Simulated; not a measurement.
# Electronic density of states of square BaC₂ monolayer

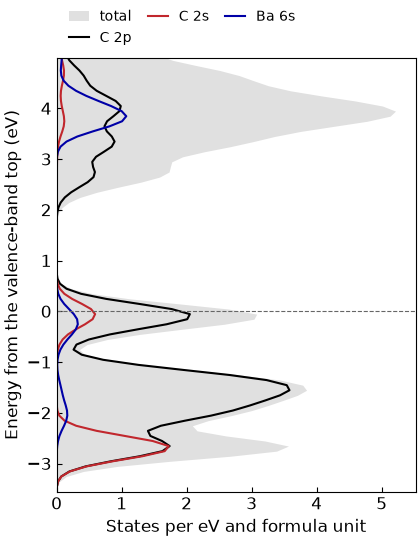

Square BaC₂ monolayer; a = 4.407 Å in the plane. Calculated with the LDA functional (a plane-wave cutoff of 420 eV and 6 × 6 × 1 k-points). The curves are smoothed (Gaussian, σ = 0.2 eV). Zero is the top of the valence band. Much of the empty weight without a curve is what the projection leaves unassigned; part of that should be Ba 5d, which it lacks.

At the top of the valence band, within 1 eV of its edge, the states are mostly C 2p (66 %) with C 2s (18 %) and Ba 6s (12 %). The gap is 2.4 eV wide. The highest peak of filled states in the plot, at about −1.6 eV, is nearly all C 2p (93 %).

LDA as a rule gives too small a gap.

Cost of the run (SCF, states at listed k-points, fields at the nuclei and DOS, LDA, BaC2, 3 atoms, k-mesh 6×6×1, cutoff 420 eV): 5.2 s of wall time on 8 threads of Arm Neoverse N1, shared host.
